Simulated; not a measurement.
# TaAgS3: a Ta atom hops into a vacancy, part 2 of 2

One Ta atom is taken out of a 2×1×1 supercell of TaAgS3. How high is the barrier for its neighbour Ta17, 3.39 Å away, to move into the hole? The program relaxes both ends, then the band.

DFT PBE, plane waves, PAW, scalar-relativistic, no spin polarisation. The steps go on from the part before.

### 4 The band, image by image

Images 0 and 4 are the ends. Energies count from image 0; the path length is the program's own measure over all atoms.

```
image  path (Å)  energy (eV)  S5–S8 (Å)  S14–S18 (Å)    Ta17 x y z (Å)  band force (eV/Å)
    0     0.000       0.0000       2.09         2.83  6.91 -3.68 -4.01                  -
    1     2.134       0.6464       2.09         2.78  6.66 -3.51 -4.01              0.027
   2*     4.268       1.8025       2.06         2.11  5.21 -4.27 -3.99              0.066
    3     5.917       1.2929       2.69         2.08  4.31 -4.25 -4.00              0.049
    4     7.566       0.0001       2.83         2.09  3.49 -3.68 -4.01                  -
```

The star marks the climbing image.

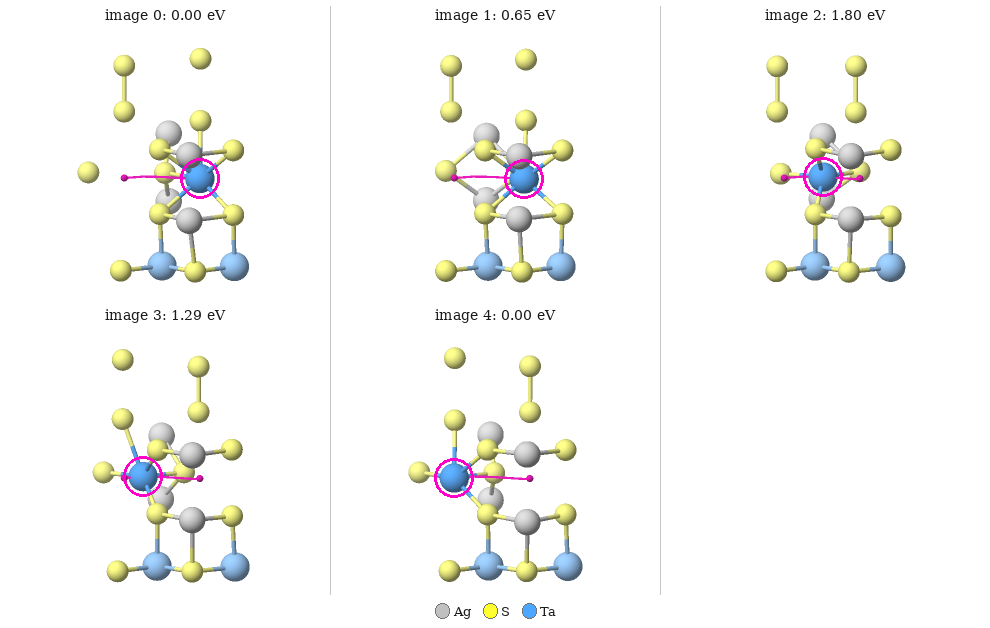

Snapshots along the band, viewed slightly off an axis. Ringed: Ta17. The magenta line is the track of the ringed atom over the whole band, with dots at its ends. Each atom of the cell is drawn once, at one copy chosen for all pictures, so bonds across the cell's faces may be missing; the others are paled. Sticks join atoms closer than a bonding distance in each image.

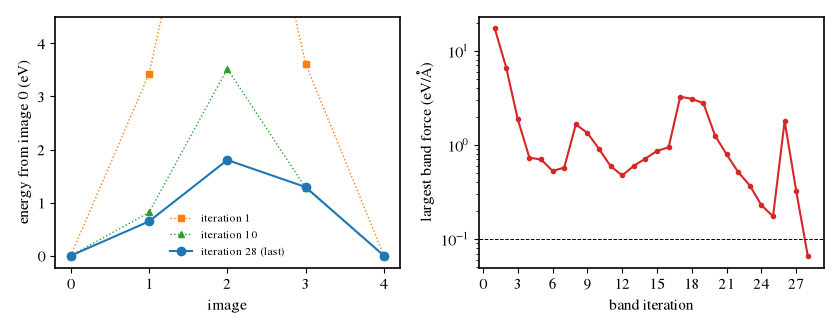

Left: energy of each image for early iterations and the last one (lines only join the points; early values far above the last band run off the scale). Right: the largest band force by iteration, with the threshold dashed.

How the highest energy settled:

```
iteration  highest image above image 0 (eV)  largest band force (eV/Å)
        1                           10.1621                     17.543
        4                            3.6773                      0.730
        7                            3.8270                      0.573
       10                            3.5215                      0.906
       13                            2.9536                      0.600
       16                            2.0921                      0.944
       19                            2.4297                      2.776
       22                            1.9260                      0.514
       25                            1.7964                      0.174
       28                            1.8025                      0.066
```

The band as a trajectory file:

```xyz
19
Lattice="6.857 0.000 0.000 1.714 -7.141 0.000 0.000 0.000 -7.870" Properties=species:S:1:pos:R:3 pbc="T T T" image=0 dE=0.0000
Ag    3.567   -0.335   -5.552
Ag    1.482   -7.476   -2.516
S     3.466   -1.440   -0.072
S     1.755   -5.534   -4.008
S     3.425   -4.729   -6.896
S     1.648   -2.301   -2.533
Ta    1.647   -3.205   -0.072
S     3.425   -4.727   -1.120
S     1.648   -2.302   -5.481
Ag    6.626   -0.337   -5.497
Ag    5.279   -7.480   -2.469
S     6.837   -1.314   -0.072
S     5.218   -5.567   -4.008
S     6.892   -4.524   -6.527
S     5.169   -2.451   -2.537
Ta    5.224   -3.267   -0.072
Ta    6.912   -3.682   -4.007
S     6.892   -4.524   -1.487
S     5.168   -2.451   -5.477
19
Lattice="6.857 0.000 0.000 1.714 -7.141 0.000 0.000 0.000 -7.870" Properties=species:S:1:pos:R:3 pbc="T T T" image=1 dE=0.6464
Ag    3.015   -0.247   -5.455
Ag    1.470   -7.544   -2.582
S     3.253   -1.328   -0.073
S     2.967   -6.119   -4.012
S     3.289   -4.652   -6.900
S     1.598   -2.475   -2.565
Ta    1.492   -3.166   -0.074
S     3.290   -4.656   -1.116
S     1.599   -2.477   -5.452
Ag    6.621   -0.406   -5.445
Ag    4.715   -7.366   -2.527
S     6.697   -1.227   -0.076
S     6.401   -5.902   -4.004
S     6.692   -4.404   -6.554
S     4.961   -2.323   -2.574
Ta    5.053   -3.118   -0.075
Ta    6.663   -3.512   -4.007
S     6.692   -4.405   -1.463
S     4.965   -2.321   -5.447
19
Lattice="6.857 0.000 0.000 1.714 -7.141 0.000 0.000 0.000 -7.870" Properties=species:S:1:pos:R:3 pbc="T T T" image=2 dE=1.8025
Ag    3.291   -0.357   -5.430
Ag    1.555   -7.489   -2.572
S     3.273   -1.202   -0.073
S     3.236   -5.324   -3.988
S     3.109   -4.625   -6.902
S     1.546   -2.133   -2.499
Ta    1.493   -2.917   -0.074
S     3.117   -4.644   -1.096
S     1.543   -2.130   -5.517
Ag    6.710   -0.332   -5.457
Ag    4.965   -7.455   -2.581
S     6.559   -1.205   -0.074
S     6.749   -6.161   -4.015
S     6.671   -4.604   -6.901
S     4.971   -2.518   -2.512
Ta    4.912   -3.152   -0.076
Ta    5.209   -4.268   -3.992
S     6.682   -4.587   -1.139
S     4.994   -2.543   -5.501
19
Lattice="6.857 0.000 0.000 1.714 -7.141 0.000 0.000 0.000 -7.870" Properties=species:S:1:pos:R:3 pbc="T T T" image=3 dE=1.2929
Ag    3.242   -0.371   -5.450
Ag    1.613   -7.516   -2.541
S     3.332   -1.208   -0.072
S     2.437   -5.656   -3.998
S     3.367   -4.476   -6.589
S     1.596   -2.241   -2.494
Ta    1.684   -3.061   -0.071
S     3.374   -4.487   -1.414
S     1.586   -2.238   -5.521
Ag    6.771   -0.350   -5.495
Ag    4.922   -7.478   -2.559
S     6.707   -1.293   -0.073
S     6.070   -5.786   -4.010
S     6.795   -4.623   -6.911
S     5.059   -2.418   -2.552
Ta    5.002   -3.157   -0.071
Ta    4.307   -4.250   -4.003
S     6.799   -4.610   -1.116
S     5.075   -2.427   -5.457
19
Lattice="6.857 0.000 0.000 1.714 -7.141 0.000 0.000 0.000 -7.870" Properties=species:S:1:pos:R:3 pbc="T T T" image=4 dE=0.0001
Ag    3.194   -0.334   -5.502
Ag    1.849   -7.468   -2.455
S     3.414   -1.313   -0.075
S     1.793   -5.567   -4.007
S     3.467   -4.522   -6.527
S     1.741   -2.450   -2.539
Ta    1.799   -3.267   -0.074
S     3.466   -4.523   -1.489
S     1.744   -2.450   -5.479
Ag    6.987   -0.347   -5.535
Ag    4.909   -7.480   -2.521
S     6.899   -1.440   -0.073
S     5.187   -5.536   -4.007
S     6.857   -4.728   -6.896
S     5.081   -2.304   -2.534
Ta    5.079   -3.206   -0.073
Ta    3.488   -3.680   -4.007
S     6.857   -4.729   -1.120
S     5.079   -2.302   -5.483
```

### 5 Results

This closing draws on all 2 parts.

| quantity | value |
| --- | --- |
| relaxation of the ends | 1.620 eV lower, moves up to 0.71 Å; 1.515 eV lower, moves up to 0.68 Å |
| barrier forwards | 1.80 eV |
| barrier backwards | 1.80 eV |
| second end relative to first | 0.000 eV |
| highest image | 2 of 0 to 4, climbing |
| band iterations | 28 |

In words: Along this path the system climbs 1.80 eV from the first end (70 kT at 300 K); with a typical attempt rate of 10^13 per second that is roughly 10^-17 events a second. The ends differ by 1 meV at most. The input switches the test of curvatures off, so the top was not shown to be a first-order saddle. The top still moved by 9 meV in the last iteration, which bounds the digits to trust. The cell of 19 atoms is small, so the barrier is not converged with size. The k-mesh is coarse for this cell.

Time and hardware: the run behind this (19 atoms in its input) took 12 min of wall time on 4 threads of Arm Neoverse V1, with a peak memory of 2 GiB. The command was `dft run input.yaml --threads 4 --pin off --max-ram 8192MiB --backend cpu --events-out ev --progress --plain --runs-dir out`. The host was shared, so the time is rough. The program was a development build.
